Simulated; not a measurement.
Ta2C: geometry relaxation (part 1 of 3)

System: Ta2C (slab, 21 atoms in the cell).
Method: DFT r2SCAN, scalar-relativistic, plane waves, PAW, no spin polarisation.

The structure derives from an entry of the Crystallography Open Database. It belongs to a series of runs on one base structure; here: (0 1 2) slab, atoms relaxed. Figures and captions count atoms from 1; the log counts them from 0 in places.

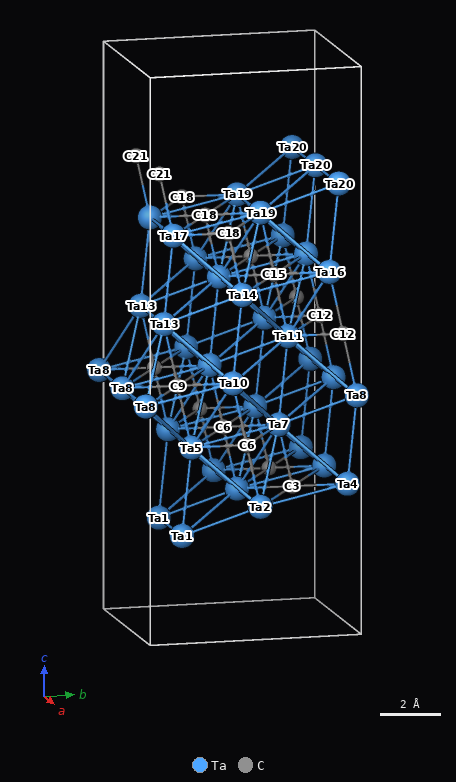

Figure 1. The starting structure (ball-and-stick view of the 2 × 1 repeat of the cell, with the vacuum cut short, seen slightly off an axis; atoms are numbered from 1 in the order of the input). An atom can appear more than once, as a periodic image.

### Input file
```yaml
crystal:
  lattice:
    - [3.1101644564, 0.0, 0.0]
    - [0.0, 7.3106557651, 0.0]
    - [0.0, 0.0, 27.4298550219]
  atoms:
    - { symbol: Ta, position: [0.5, 0.2063812215, 0.2734247044] }
    - { symbol: Ta, position: [0.0, 0.5221341174, 0.3167344191] }
    - { symbol: C, position: [0.5, 0.7285153389, 0.3282715413] }
    - { symbol: Ta, position: [0.0, 0.9348965604, 0.3398086634] }
    - { symbol: Ta, position: [0.5, 0.2506494562, 0.3831183781] }
    - { symbol: C, position: [0.0, 0.4570306777, 0.3946555003] }
    - { symbol: Ta, position: [0.5, 0.6634118992, 0.4061926225] }
    - { symbol: Ta, position: [0.0, 0.9791647951, 0.4495023372] }
    - { symbol: C, position: [0.5, 0.1855460166, 0.4610394594] }
    - { symbol: Ta, position: [0.0, 0.3919272381, 0.4725765816] }
    - { symbol: Ta, position: [0.5, 0.7076801339, 0.5158862963] }
    - { symbol: C, position: [0.0, 0.9140613555, 0.5274234184] }
    - { symbol: Ta, position: [0.5, 0.120442577, 0.5389605406] }
    - { symbol: Ta, position: [0.0, 0.4361954728, 0.5822702553] }
    - { symbol: C, position: [0.5, 0.6425766943, 0.5938073775] }
    - { symbol: Ta, position: [0.0, 0.8489579158, 0.6053444997] }
    - { symbol: Ta, position: [0.5, 0.1647108117, 0.6486542144] }
    - { symbol: C, position: [0.0, 0.3710920332, 0.6601913366] }
    - { symbol: Ta, position: [0.5, 0.5774732547, 0.6717284587] }
    - { symbol: Ta, position: [0.0, 0.8932261505, 0.7150381735] }
    - { symbol: C, position: [0.5, 0.099607372, 0.7265752956] }
basis:
  ecutwfc: 500
kpoints:
  mp_grid: { grid: [11, 5, 1] }
hamiltonian:
  xc: r2scan
scf:
  occupations: { method: gaussian, width: 0.1 }
output:
  forces: true
  eigenvalues: true
  write_density: true
  write_potential: true
  elf: true
  volumetric_format: npy
relax:
  adjacent_minimum: "off"
  f_tol: 0.02
  max_steps: 60
efield:
  axis: 3
  dipole_correction: true
  ramp_width: 0.04
```

Run on 4 threads of Intel Xeon @ 2.50GHz (Skylake/Cascade Lake), 189 GiB of memory available, shared host.

Launch command:
```bash
dft run input.yaml --threads 4 --pin off --max-ram 10240MiB --backend cpu --events-out ev --progress --plain --runs-dir out
```

### Log
```
Engine: dft, x86_64-unknown-linux-gnu
Pseudopotentials: kind: paw
Pseudopotential: Ta, paw, valence charge 13, recommended cutoff 500 eV (meta_gga), Ta.paw
Pseudopotential: C, paw, valence charge 4, recommended cutoff 500 eV (meta_gga), C.paw
Functional definition: r2SCAN
  parameter k0 = 0.174
  parameter k1 = 0.065
  parameter a1 = 4.9479
  exchange = r2scan_x(k0 = k0, k1 = k1, a1 = a1)
  correlation = r2scan_c
Crystal: 21 atoms, lattice volume = 623.682 Å³
Basis set: ecut = 500 eV, 15913 PW (Γ), exchange–correlation on 96×216×864 points (64 copies of the dense FFT grid, shifted against one another)
Bands: 126, of which v1, the nominal top of the filled ones, is band 105 counted from 1 (104 counted from 0)
Symmetry: 2 space group operations
Space group: Pm (ITA 6), of the structure as read, at distance tolerance 8.5e-5 Å
k-points: 18 of 55 (time reversal used)
Non-local potential: Ta, projectors of the file, l = 0: 3, l = 1: 2, l = 2: 2, l = 3: 1
Non-local potential: C, projectors of the file, l = 0: 2, l = 1: 2, l = 2: 1
PAW form: soft (Blöchl's): semilocal exchange-correlation on the pseudo side does not see the compensation charge
PAW frozen core: Ta, regenerated for the run's functional (the file was generated under x = pbe(κ = 0.804, μ = 0.2195149727645171), c = pbe(β = 0.06672455060314922))
PAW frozen core: C, regenerated for the run's functional (the file was generated under x = pbe(κ = 0.804, μ = 0.2195149727645171), c = pbe(β = 0.06672455060314922))
PAW one-centre angular grid: Ta, 590 points (default); XC on 160 Gauss nodes
PAW one-centre angular grid: C, 302 points (default); XC on 239 of its mesh's 2573 points in the sphere
Initial density: superposition of atomic densities (neutral atoms: chi_scale 0, normalization atom), corrected by the library's trained network
Initial wavefunctions: pseudopotential atomic-orbital guess
Functional: x = r2scan, c = r2scan; τ floored in thin density (d = 2e-4 eV/Å³)
SCF iter   1: F=—  HF=-140984.458338 eV  |F-HF|=—  |Δ(HF+E_count)|=         —  Δρ=7.92e-3  dr2=3.13e0  dr2_τ=1.13e0  ethr=1.77e-3  p=-0.131 e·Å  D=-3.81e-2 V/Å  ΔV_dip=1.04 eV  dr2_dipole=5.73e-1  V_vac-E_F(+/−)=5.33/4.28 eV  ⟨swp⟩=9.7  Hψ=11944  notcnv=0  defer=1
efield: sawtooth ramp at fractional position 0.9800 (placed from the atoms, in the widest stretch of the axis that holds none; the zero of the levels goes with the place), width 0.0400; the density the first Hamiltonian is built on has a dipole p = -0.131 e·Å; the dipole correction subtracts the counter field D = -3.81e-2 V/Å, which shifts the + side's vacuum level by +1.04 eV against the − side's; the planar-averaged density in the ramp window peaks in size at 3.3e-5 e/Å³
preconditioner: auto → LDOS  [metal: Δε(μ)=0.015 eV  Ē_g=6.304 eV  σ=0.100 eV  W_gap=0.09  n_scr=120 (ndim 8)  ℏωp=14.7 eV  f_vac=0.461  D(μ)=8.55/eV (n_scr^D=34)  β→1.0]
SCF iter   2: F=—  HF=-140984.728855 eV  |F-HF|=—  |Δ(HF+E_count)|=   2.71e-1  Δρ=4.67e-3  dr2=1.46e0  dr2_τ=2.59e-2  ethr=1.49e-3  p=-0.113 e·Å  D=-3.29e-2 V/Å  ΔV_dip=0.90 eV  dr2_dipole=6.83e-3  V_vac-E_F(+/−)=4.53/3.63 eV  ⟨swp⟩=3.1  Hψ=3231  notcnv=0  defer=238
SCF iter   3: F=—  HF=-140984.681713 eV  |F-HF|=—  |Δ(HF+E_count)|=   4.71e-2  Δρ=1.37e-3  dr2=4.83e-2  dr2_τ=1.92e-3  ethr=6.97e-4  p=-0.143 e·Å  D=-4.16e-2 V/Å  ΔV_dip=1.14 eV  dr2_dipole=1.08e-2  V_vac-E_F(+/−)=4.90/3.76 eV  ⟨swp⟩=2.2  Hψ=2589  notcnv=0  defer=238
SCF iter   4: F=—  HF=-140984.686099 eV  |F-HF|=—  |Δ(HF+E_count)|=   4.39e-3  Δρ=9.10e-4  dr2=1.66e-2  dr2_τ=1.31e-3  ethr=2.30e-5  p=-0.153 e·Å  D=-4.45e-2 V/Å  ΔV_dip=1.22 eV  dr2_dipole=5.82e-5  V_vac-E_F(+/−)=4.88/3.66 eV  ⟨swp⟩=2.1  Hψ=3033  notcnv=0  defer=238
SCF iter   5: F=—  HF=-140984.685262 eV  |F-HF|=—  |Δ(HF+E_count)|=   8.36e-4  Δρ=3.06e-4  dr2=1.02e-3  dr2_τ=8.21e-5  ethr=7.92e-6  p=-0.157 e·Å  D=-4.55e-2 V/Å  ΔV_dip=1.25 eV  dr2_dipole=4.65e-6  V_vac-E_F(+/−)=4.88/3.63 eV  ⟨swp⟩=2.1  Hψ=2888  notcnv=0  defer=238
SCF iter   6: F=—  HF=-140984.687077 eV  |F-HF|=—  |Δ(HF+E_count)|=   1.81e-3  Δρ=2.01e-4  dr2=5.25e-4  dr2_τ=2.33e-5  ethr=4.85e-7  p=-0.161 e·Å  D=-4.66e-2 V/Å  ΔV_dip=1.28 eV  dr2_dipole=1.02e-6  V_vac-E_F(+/−)=4.88/3.60 eV  ⟨swp⟩=2.8  Hψ=3642  notcnv=0  defer=236
SCF iter   7: F=—  HF=-140984.687474 eV  |F-HF|=—  |Δ(HF+E_count)|=   3.97e-4  Δρ=1.02e-4  dr2=1.33e-4  dr2_τ=7.51e-6  ethr=2.50e-7  p=-0.164 e·Å  D=-4.75e-2 V/Å  ΔV_dip=1.30 eV  dr2_dipole=1.52e-9  V_vac-E_F(+/−)=4.88/3.58 eV  ⟨swp⟩=2.3  Hψ=2921  notcnv=0  defer=236
SCF iter   8: F=—  HF=-140984.687562 eV  |F-HF|=—  |Δ(HF+E_count)|=   8.80e-5  Δρ=4.86e-5  dr2=2.02e-5  dr2_τ=1.30e-6  ethr=6.36e-8  p=-0.165 e·Å  D=-4.80e-2 V/Å  ΔV_dip=1.32 eV  dr2_dipole=2.82e-7  V_vac-E_F(+/−)=4.88/3.57 eV  ⟨swp⟩=2.4  Hψ=3014  notcnv=0  defer=236
SCF iter   9: F=-140984.687590 eV  HF=-140984.687586 eV  |F-HF|=4.15e-6  |Δ(HF+E_count)|=   2.39e-5  Δρ=2.33e-5  dr2=3.93e-6  dr2_τ=2.36e-7  ethr=4.76e-9  p=-0.166 e·Å  D=-4.82e-2 V/Å  ΔV_dip=1.32 eV  dr2_dipole=3.20e-7  V_vac-E_F(+/−)=4.88/3.56 eV  ⟨swp⟩=30.4  Hψ=28178  notcnv=0
SCF 1 converged in 9 iterations: F = -140984.687590 eV  dr2 = 3.93e-6
  Residual-converged pass: ⟨swp⟩=1.1  Hψ=2341  notcnv=0  max |occ|·‖R‖ = 7.1e-9 eV (tolerance 1.0e-8 eV)  dr2=3.93e-6  dr2_τ=2.36e-7  dr2_onsite=1.79e-8  max |Δocc| = 2.6e-11
  greatest PAW one-centre occupation: 0.998 electrons in one spin orbital (limit 2), on the Ta atom at site 0 (counted from 0), in its partial waves of l = 0
relax step   1: F+E_penalty+E_count = -140984.68759026 eV  Δ(F+E_penalty+E_count) = +0.000e0 eV  max|allowed force component| = 3.936e0 eV/Å  Δτ_max = 0.0000 Å  (9 SCF iters, dr2 threshold 1.00e-5 eV, accepted)
Initial density: handed on by an earlier stage of this run
Initial wavefunctions: those handed on with the density
iter 1 solved again at ethr=7.50e-4 eV; its pass at ethr=3.10e-3 eV (dr2=1.58e0 eV) is discarded
SCF iter   1: F=—  HF=-140984.669031 eV  |F-HF|=—  |Δ(HF+E_count)|=         —  Δρ=1.15e-2  dr2=1.60e0  dr2_τ=5.88e0  ethr=7.50e-4  p=-0.166 e·Å  D=-4.82e-2 V/Å  ΔV_dip=1.32 eV  dr2_dipole=1.23e-2  V_vac-E_F(+/−)=4.90/3.58 eV  ⟨swp⟩=1.9  Hψ=7699  notcnv=0  defer=233
efield: sawtooth ramp at fractional position 0.9800 (handed on by an earlier solve), width 0.0400; the density the first Hamiltonian is built on has a dipole p = -0.166 e·Å; the dipole correction subtracts the counter field D = -4.82e-2 V/Å, which shifts the + side's vacuum level by +1.32 eV against the − side's; the planar-averaged density in the ramp window peaks in size at 8.5e-7 e/Å³
preconditioner: auto → LDOS  [metal: Δε(μ)=0.025 eV  Ē_g=6.412 eV  σ=0.100 eV  W_gap=0.14  n_scr=120 (ndim 8)  ℏωp=14.7 eV  f_vac=0.470  D(μ)=8.24/eV (n_scr^D=34)  β→1.0]
SCF iter   2: F=—  HF=-140986.228312 eV  |F-HF|=—  |Δ(HF+E_count)|=    1.56e0  Δρ=9.16e-3  dr2=1.49e0  dr2_τ=8.24e-2  ethr=7.50e-4  p=-0.137 e·Å  D=-3.99e-2 V/Å  ΔV_dip=1.09 eV  dr2_dipole=3.06e-1  V_vac-E_F(+/−)=4.57/3.48 eV  ⟨swp⟩=4.1  Hψ=4874  notcnv=0  defer=233
SCF iter   3: F=—  HF=-140986.008552 eV  |F-HF|=—  |Δ(HF+E_count)|=   2.20e-1  Δρ=1.85e-3  dr2=6.08e-2  dr2_τ=2.65e-3  ethr=7.10e-4  p=-0.142 e·Å  D=-4.13e-2 V/Å  ΔV_dip=1.13 eV  dr2_dipole=4.50e-3  V_vac-E_F(+/−)=4.70/3.57 eV  ⟨swp⟩=2.5  Hψ=3548  notcnv=0  defer=241
SCF iter   4: F=—  HF=-140986.013149 eV  |F-HF|=—  |Δ(HF+E_count)|=   4.60e-3  Δρ=1.02e-3  dr2=1.39e-2  dr2_τ=1.32e-3  ethr=2.89e-5  p=-0.150 e·Å  D=-4.35e-2 V/Å  ΔV_dip=1.19 eV  dr2_dipole=1.82e-3  V_vac-E_F(+/−)=4.79/3.60 eV  ⟨swp⟩=3.0  Hψ=3519  notcnv=0  defer=241
SCF iter   5: F=—  HF=-140986.013214 eV  |F-HF|=—  |Δ(HF+E_count)|=   6.56e-5  Δρ=3.85e-4  dr2=1.94e-3  dr2_τ=7.28e-5  ethr=6.61e-6  p=-0.143 e·Å  D=-4.16e-2 V/Å  ΔV_dip=1.14 eV  dr2_dipole=6.86e-4  V_vac-E_F(+/−)=4.76/3.62 eV  ⟨swp⟩=2.0  Hψ=3113  notcnv=0  defer=241
SCF iter   6: F=—  HF=-140986.013743 eV  |F-HF|=—  |Δ(HF+E_count)|=   5.29e-4  Δρ=2.22e-4  dr2=4.34e-4  dr2_τ=1.41e-5  ethr=9.25e-7  p=-0.142 e·Å  D=-4.11e-2 V/Å  ΔV_dip=1.13 eV  dr2_dipole=8.22e-5  V_vac-E_F(+/−)=4.76/3.63 eV  ⟨swp⟩=2.0  Hψ=2988  notcnv=0  defer=241
SCF iter   7: F=—  HF=-140986.014104 eV  |F-HF|=—  |Δ(HF+E_count)|=   3.61e-4  Δρ=1.30e-4  dr2=1.70e-4  dr2_τ=9.46e-6  ethr=2.06e-7  p=-0.139 e·Å  D=-4.05e-2 V/Å  ΔV_dip=1.11 eV  dr2_dipole=1.49e-6  V_vac-E_F(+/−)=4.75/3.64 eV  ⟨swp⟩=2.2  Hψ=2948  notcnv=0  defer=241
SCF iter   8: F=-140986.014217 eV  HF=-140986.014203 eV  |F-HF|=1.39e-5  |Δ(HF+E_count)|=   9.86e-5  Δρ=5.91e-5  dr2=3.62e-5  dr2_τ=1.42e-6  ethr=4.76e-8  p=-0.138 e·Å  D=-4.00e-2 V/Å  ΔV_dip=1.10 eV  dr2_dipole=3.67e-6  V_vac-E_F(+/−)=4.75/3.65 eV  ⟨swp⟩=27.3  Hψ=27352  notcnv=0
SCF 2 converged in 8 iterations: F = -140986.014217 eV  dr2 = 3.62e-5
[... from here on the iterations of each SCF are left out, up to the last one ...]
relax step   2: F+E_penalty+E_count = -140986.01421656 eV  Δ(F+E_penalty+E_count) = -1.327e0 eV  max|allowed force component| = 9.333e-1 eV/Å  Δτ_max = 0.1972 Å  (8 SCF iters, dr2 threshold 1.00e-4 eV, accepted)
efield: sawtooth ramp at fractional position 0.9800 (handed on by an earlier solve), width 0.0400; the density the first Hamiltonian is built on has a dipole p = -0.138 e·Å; the dipole correction subtracts the counter field D = -4.00e-2 V/Å, which shifts the + side's vacuum level by +1.10 eV against the − side's; the planar-averaged density in the ramp window peaks in size at 9.6e-7 e/Å³
preconditioner: auto → LDOS  [metal: Δε(μ)=0.023 eV  Ē_g=6.426 eV  σ=0.100 eV  W_gap=0.13  n_scr=120 (ndim 8)  ℏωp=14.7 eV  f_vac=0.475  D(μ)=7.56/eV (n_scr^D=34)  β→1.0]
SCF 3 converged in 8 iterations: F = -140986.192911 eV  dr2 = 1.42e-5
relax step   3: F+E_penalty+E_count = -140986.19291136 eV  Δ(F+E_penalty+E_count) = -1.787e-1 eV  max|allowed force component| = 5.054e-1 eV/Å  Δτ_max = 0.1947 Å  (8 SCF iters, dr2 threshold 5.44e-5 eV, accepted)
efield: sawtooth ramp at fractional position 0.9800 (handed on by an earlier solve), width 0.0400; the density the first Hamiltonian is built on has a dipole p = -0.124 e·Å; the dipole correction subtracts the counter field D = -3.60e-2 V/Å, which shifts the + side's vacuum level by +0.99 eV against the − side's; the planar-averaged density in the ramp window peaks in size at 5.9e-7 e/Å³
preconditioner: auto → LDOS  [metal: Δε(μ)=0.049 eV  Ē_g=6.429 eV  σ=0.100 eV  W_gap=0.27  n_scr=120 (ndim 8)  ℏωp=14.7 eV  f_vac=0.474  D(μ)=7.83/eV (n_scr^D=34)  β→1.0]
SCF 4 converged in 6 iterations: F = -140986.228349 eV  dr2 = 1.35e-5
relax step   4: F+E_penalty+E_count = -140986.22834880 eV  Δ(F+E_penalty+E_count) = -3.544e-2 eV  max|allowed force component| = 1.153e-1 eV/Å  Δτ_max = 0.0405 Å  (6 SCF iters, dr2 threshold 1.60e-5 eV, accepted)
efield: sawtooth ramp at fractional position 0.9800 (handed on by an earlier solve), width 0.0400; the density the first Hamiltonian is built on has a dipole p = -0.129 e·Å; the dipole correction subtracts the counter field D = -3.73e-2 V/Å, which shifts the + side's vacuum level by +1.02 eV against the − side's; the planar-averaged density in the ramp window peaks in size at 8.5e-7 e/Å³
preconditioner: auto → LDOS  [metal: Δε(μ)=0.041 eV  Ē_g=6.427 eV  σ=0.100 eV  W_gap=0.23  n_scr=120 (ndim 8)  ℏωp=14.7 eV  f_vac=0.474  D(μ)=7.79/eV (n_scr^D=34)  β→1.0]
SCF 5 converged in 8 iterations: F = -140986.231779 eV  dr2 = 1.37e-7
relax step   5: F+E_penalty+E_count = -140986.23177876 eV  Δ(F+E_penalty+E_count) = -3.430e-3 eV  max|allowed force component| = 5.830e-2 eV/Å  Δτ_max = 0.0267 Å  (8 SCF iters, dr2 threshold 8.32e-7 eV, accepted)
efield: sawtooth ramp at fractional position 0.9800 (handed on by an earlier solve), width 0.0400; the density the first Hamiltonian is built on has a dipole p = -0.124 e·Å; the dipole correction subtracts the counter field D = -3.60e-2 V/Å, which shifts the + side's vacuum level by +0.99 eV against the − side's; the planar-averaged density in the ramp window peaks in size at 7.2e-7 e/Å³
preconditioner: auto → LDOS  [metal: Δε(μ)=0.034 eV  Ē_g=6.426 eV  σ=0.100 eV  W_gap=0.19  n_scr=120 (ndim 8)  ℏωp=14.7 eV  f_vac=0.474  D(μ)=7.83/eV (n_scr^D=34)  β→1.0]
SCF 6 converged in 8 iterations: F = -140986.232488 eV  dr2 = 4.72e-8
relax step   6: F+E_penalty+E_count = -140986.23248849 eV  Δ(F+E_penalty+E_count) = -7.097e-4 eV  max|allowed force component| = 2.458e-2 eV/Å  Δτ_max = 0.0081 Å  (8 SCF iters, accepted)
efield: sawtooth ramp at fractional position 0.9800 (handed on by an earlier solve), width 0.0400; the density the first Hamiltonian is built on has a dipole p = -0.126 e·Å; the dipole correction subtracts the counter field D = -3.67e-2 V/Å, which shifts the + side's vacuum level by +1.01 eV against the − side's; the planar-averaged density in the ramp window peaks in size at 7.4e-7 e/Å³
preconditioner: auto → LDOS  [metal: Δε(μ)=0.033 eV  Ē_g=6.426 eV  σ=0.100 eV  W_gap=0.18  n_scr=120 (ndim 8)  ℏωp=14.7 eV  f_vac=0.474  D(μ)=7.81/eV (n_scr^D=34)  β→1.0]
SCF 7 converged in 6 iterations: F = -140986.232550 eV  dr2 = 3.66e-8
relax step   7: F+E_penalty+E_count = -140986.23255046 eV  Δ(F+E_penalty+E_count) = -6.198e-5 eV  max|allowed force component| = 8.087e-3 eV/Å  Δτ_max = 0.0021 Å  (6 SCF iters, accepted)
iter 1 solved again at ethr=1.76e-11 eV; its pass at ethr=3.10e-3 eV (dr2=3.69e-8 eV) is discarded
SCF iter   1: F=—  HF=-140986.232550 eV  |F-HF|=—  |Δ(HF+E_count)|=         —  Δρ=1.63e-6  dr2=3.66e-8  dr2_τ=2.56e-9  ethr=1.76e-11  p=-0.126 e·Å  D=-3.65e-2 V/Å  ΔV_dip=1.00 eV  dr2_dipole=1.48e-10  V_vac-E_F(+/−)=4.73/3.73 eV  ⟨swp⟩=1.0  Hψ=6252  notcnv=0
efield: sawtooth ramp at fractional position 0.9800 (kept from the solve that this one continues, or follows in the run), width 0.0400; the density the first Hamiltonian is built on has a dipole p = -0.126 e·Å; the dipole correction subtracts the counter field D = -3.65e-2 V/Å, which shifts the + side's vacuum level by +1.00 eV against the − side's; the planar-averaged density in the ramp window peaks in size at 7.4e-7 e/Å³
preconditioner: auto → LDOS  [metal: Δε(μ)=0.033 eV  Ē_g=6.426 eV  σ=0.100 eV  W_gap=0.18  n_scr=120 (ndim 8)  ℏωp=14.7 eV  f_vac=0.474  D(μ)=7.82/eV (n_scr^D=34)  β→1.0]
SCF iter   2: F=-140986.232550 eV  HF=-140986.232550 eV  |F-HF|=4.27e-8  |Δ(HF+E_count)|=   1.45e-8  Δρ=1.50e-6  dr2=5.15e-8  dr2_τ=2.11e-9  ethr=1.74e-11  p=-0.126 e·Å  D=-3.65e-2 V/Å  ΔV_dip=1.00 eV  dr2_dipole=1.18e-9  V_vac-E_F(+/−)=4.73/3.73 eV  ⟨swp⟩=12.1  Hψ=17421  notcnv=0
SCF 8 converged in 2 iterations: F = -140986.232550 eV  dr2 = 5.15e-8
```

Run time: the r2SCAN relaxation behind this (21 atoms in its input) needed 22 min (wall time) on 4 threads of Intel Xeon at 2.5 GHz (Skylake/Cascade Lake). The machine was shared, so the time is rough. The program was a development build.
